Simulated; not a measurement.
# V_P (+3) in a 54-atom cell of BP (F-43m), part 2 of 2

How does the lattice of BP (F-43m) respond to V_P at charge +3, and which states lie at the filling edge? The model is a cell of 54 host atoms with 1 P taken out.

Plane-wave PAW DFT, r2SCAN; relaxation and single points of a defect supercell at fixed charge in a uniform background.

So far: Set-up; Relaxation, r2SCAN.

## (3) Single point

Level of this step: plane-wave PAW DFT, r2SCAN; single point of a charged defect supercell on the structure relaxed with r2SCAN; PAW set soft_1.

This run also reports how far each state near the gap is spread.

File qp3.point/input.yaml:

```yaml
crystal:
  checkpoint: "../qp3.relax.run"
  host: checkpoint
total_charge: 3
basis:
  ecutwfc: 500
  xc_grid: 2
hamiltonian:
  xc: r2scan
  pseudopotentials: { kind: paw, paw: { folder: soft_1 } }
kpoints:
  mp_grid: { grid: [2, 2, 2], shift: [0.5, 0.5, 0.5] }
scf:
  occupations: { method: fixed }
  max_iter: 60
output:
  forces: true
  eigenvalues: true
  charged_corrections:
    epsilon: 9.31
    static_epsilon: 9.42
    defect_position: [0.25, 0.583333, 0.583333]
  eigenstates: { localisation: true }
  populations: true
checkpoint:
  read: "../qp3.relax.run"
  write: "../qp3.point.run"
  compress: false
  write_wavefunctions: false
  write_every: 100000
```

Launch:

```console
> dft run input.yaml --threads 4 --pin off --max-ram 7536MiB --backend cpu --events-out ev --progress --plain --runs-dir out
```

Numbers of over 12 decimals in the logs are rounded to 6 here.

The program printed:

```text
[...]
crystal.checkpoint: the structure is that of <dir>, a `relax` run, at its step 14: its result, under r2scan at a charge of 3 e; 53 atoms read, 0 with a starting moment; crystal.structure_sha256 for this input is
[...]
Crystal: 53 atoms, lattice volume = 630.129 Å³
Basis set: ecut = 500 eV, 16049 PW (Γ), exchange–correlation on 144×144×144 points (8 copies of the dense FFT grid, shifted against one another)
Bands: 157, of which v1, the nominal top of the filled ones, is band 104 counted from 1 (103 counted from 0)
Symmetry: 1 space group operations
[...]
k-points: 4 of 8 (time reversal used)
[...]
SCF iter   1: F=—  HF=-24012.334649 eV  |F-HF|=—  |Δ(HF+E_count)|=         —  Δρ=1.38e-6  dr2=8.01e-9  dr2_τ=8.68e-11  ethr=1.22e-11  ⟨swp⟩=3.0  Hψ=1463  notcnv=0
[...]
SCF iter   2: F=-24012.334649 eV  HF=-24012.334649 eV  |F-HF|=1.69e-9  |Δ(HF+E_count)|=   2.61e-9  Δρ=8.53e-7  dr2=3.00e-9  dr2_τ=2.37e-11  ethr=3.85e-12  ⟨swp⟩=2.0  Hψ=1060  notcnv=0
SCF 1 converged in 2 iterations: F = -24012.334649 eV  dr2 = 3.00e-9
[...]
SCF converged after 2 iterations
Free energy (F): -24012.334649 eV
[...]
Internal energy: -24012.334649 eV  (E = F + TS)
E sigma→0 (E₀):  -24012.334649 eV
Fermi energy:    8.360478 eV
[...]
--- Forces (eV/Å), atoms counted from 1 ---
  atom   1  B      0.00515667    -0.01299521     0.00820278
  atom   2  P     -0.00374729     0.01323303    -0.00558424
  [... 8 atoms left out ...]
  atom  11  P     -0.00380068     0.00765228    -0.00452390
  [... 1 atom left out ...]
  atom  13  P      0.00100486     0.00151824    -0.00084684
  [... 1 atom left out ...]
  atom  15  P     -0.00146126     0.00993476    -0.00226633
  atom  16  B      0.00036779     0.00090336    -0.00034953
  [... 10 atoms left out ...]
  atom  27  P     -0.00439338     0.00703238    -0.00448012
  atom  28  B      0.00041623    -0.00088511     0.00057539
  [... 3 atoms left out ...]
  atom  32  B     -0.00008055     0.00054260     0.00053741
  [... 1 atom left out ...]
  atom  34  B      0.00124602    -0.00378667     0.00178249
  [... 12 atoms left out ...]
  atom  47  P     -0.00191605     0.00162406    -0.00334273
  [... 3 atoms left out ...]
  atom  51  P     -0.00030198     0.00134825    -0.00029344
  [... 2 atoms left out ...]
  max |Σ_I F_I| component: 2.72e-3 eV/Å
--- Charged-cell corrections in eV (Makov–Payne, q = +3.000 e, ε = 9.310 of the electrons, 9.420 with the ions) ---
[...]
E_corr1          = +2.344829  (monopole, q²α_M/2εL)
  F Makov-Payne    = n/a  (the rows are of the electrons' constant alone; dft place-levels tells what screens the charge)
[...]
--- Band table (eV) ---
[...]
[... further k-points left out ...]
--- Löwdin populations: 53 sites ---
  site symbol       q [e]
     0      B      3.5959
     1      P      4.2571
  [... 8 atoms left out ...]
    10      P      4.2514
  [... 1 atom left out ...]
    12      P      4.2516
  [... 1 atom left out ...]
    14      P      4.2499
    15      B      3.3060
  [... 10 atoms left out ...]
    26      P      4.2514
    27      B      3.3018
  [... 3 atoms left out ...]
    31      B      3.3062
  [... 1 atom left out ...]
    33      B      3.2953
  [... 12 atoms left out ...]
    46      P      4.2509
  [... 3 atoms left out ...]
    50      P      4.2516
  [... 2 atoms left out ...]
  spilling = 0.008460 (of n_electrons = 208.000000)
```

It took 19 s on 4 threads of Intel Xeon Platinum 8259CL at 2.50GHz (Skylake/Cascade Lake), shared host; peak memory 2.6 GiB.

From eigenstates.tsv, first k-point; energies on the run's zero. The participation number counts the atoms that a state is spread over, of 53; bands count from 0.

```csv
spin,band,energy (eV),occupation,participation,largest share on,share
both,98,7.372,2.00,44.2,B18,0.03
both,99,7.564,2.00,47.5,B42,0.03
both,100,7.617,2.00,47.6,B14,0.04
both,101,7.663,2.00,44.3,B9,0.04
both,102,7.991,2.00,11.3,B16,0.15
both,103,8.361,2.00,44.8,B9,0.04
both,104,8.442,0.00,44.1,B9,0.04
both,105,10.069,0.00,7.4,B34,0.34
both,106,10.470,0.00,11.4,B32,0.20
both,107,10.476,0.00,11.6,B28,0.26
both,108,10.923,0.00,46.0,B28,0.06
```

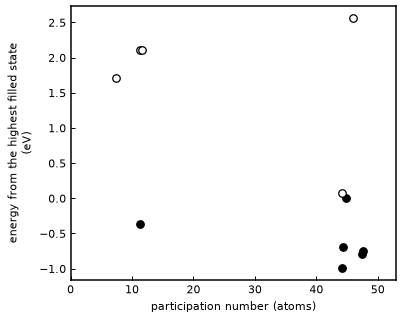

States next to the filling edge at the first k-point: energy against spread. Filled marks are occupied, open marks empty.

Under r2SCAN at the first k-point of a 2×2×2 shifted mesh, the highest filled state is spread over 45 of 53 atoms, and the lowest empty one, 0.08 eV above it, is spread over 44 of 53 atoms.

Valence electrons by atom (Löwdin), nearest atoms first, with the excess over far atoms of the same element, which can also hold differences between inequivalent host sites (the log counts sites from 0):

```csv
atom,distance from the centre (Å),electrons,excess
B16,2.31,3.306,-0.267
B32,2.31,3.306,-0.267
B34,2.31,3.295,-0.278
B28,2.32,3.302,-0.272
P15,3.21,4.250,-0.003
P11,3.21,4.251,-0.001
P47,3.21,4.251,-0.002
P51,3.21,4.252,-0.001
```

From the caveats of place-levels on the r2SCAN run of this state at a 2×2×2 shifted mesh, each cut to its opening words:

- charge +3: it parts from the run at its places by a charge that spreads by about 1.5 Å along one vector (1.4 Å or more is wide), by its potential at epsilon 9.31, taken [...]
- charge +3: a band-filling correction moves a carrier to the host's band edge, which changes its energy by -1.864 eV
- charge +3: its alignment with the host at atomic sites is doubtful: the mean over the far sites moves by -0.2813 eV from their farther parts to their nearer, more than [...]

## (4) Outcome

```json
{"charge": "+3", "total moment": "none, the run has no spin polarisation", "energy gained in the first finished relaxation of this state as set up": "2.28 eV, from the randomly displaced start", "largest displacement from the ideal sites": "0.35 Å", "atoms nearest to the centre": "B 2.31, B 2.31, B 2.31, B 2.32, P 3.21, P 3.21, P 3.21, P 3.21, P 3.21, P 3.21, P 3.21, P 3.22, P 3.22, P 3.22 Å", "highest filled state at the first k-point": "spread over 45 of 53 atoms", "lowest empty state at the first k-point": "0.08 eV above it, spread over 44 of 53 atoms"}
```

**Reading.** At charge +3 the cell relaxes by 2.28 eV from its start (a figure that depends in part on that start) in its first finished relaxation; after the last one (r2SCAN) atoms stand up to 0.35 Å from the ideal sites; at the first k-point the highest filled state is spread over 45 of 53 atoms and the lowest empty one lies 0.08 eV above it. place-levels (r2SCAN) holds charge +3 at 0 μB (lowest) and 2 μB (0.08 eV over the lowest), and puts (+3/+2) at -0.03 eV (with band filling) (no change of the lowest state) above the valence top, with a gap of 1.41 eV. The energy fell by 2.284 eV from the randomly displaced start; against the sites as typed, B34 ends farthest off, by 0.35 Å, once the mean shift is taken out. Against a neutral run at the same places, place-levels reads the difference in charge as wide (1.47 Å where it is widest against the cell, wide from 1.36 Å); the carrier so read can be that of either run. Under r2SCAN at a 2×2×2 shifted mesh, the place-levels run that reads this state adds a band-filling term of -1.86 eV, which it does where it finds carriers beyond a band edge of the host. Limits: r2SCAN makes the gap too small and tends to spread out bound carriers.

[Logs are printed without paths, hosts, clocks, repeated set-up lines and the standing remarks that a program may print on its own settings, such as how far it seeks lower states.]

[Hosts, paths, dates, database ids (printed as entryN), source tags and the programs' standing remarks are cut or masked in the printed files.]

[A defect's name tells the site on which it was built; relaxed atoms can leave that site.]

[For some hosts the program warned that the k-mesh of the response run may be too coarse for force constants and the static dielectric constant; such warnings are not shown here.]
